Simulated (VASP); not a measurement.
# Structure of MgMnGe

MgMnGe, tetragonal, space group P4/nmm (No. 129); a = 3.788 Å and c = 6.342 Å. The picture shows the structure after relaxing cell and atoms with LDA in VASP.

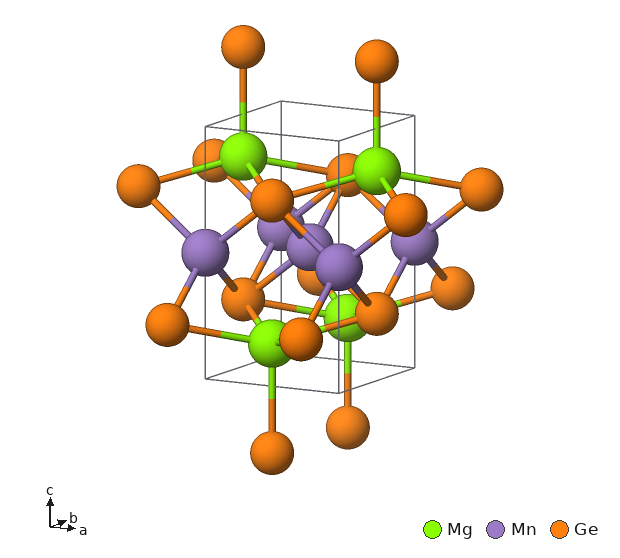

The frame is the conventional cell. Atoms beyond the cell are drawn where they complete the neighbours of those inside.

**By how many Ge atoms is Mg surrounded, and in which shape?** Five Ge, at the corners of a square pyramid, 2.75 Å away.

**By how many Ge atoms is Mn surrounded, and in which shape?** Four Ge, at the corners of a tetrahedron, 2.41 Å away.

The relaxed cell's volume is 11.9 % smaller than the measured one.

Run time: 7.4 min on 2 MPI ranks of Intel Xeon 6975P-C (Granite Rapids), shared host (VASP, cell relaxation, LDA, spin-polarised, MgMnGe, 6 atoms, k-mesh 6×6×4, cutoff 520 eV).
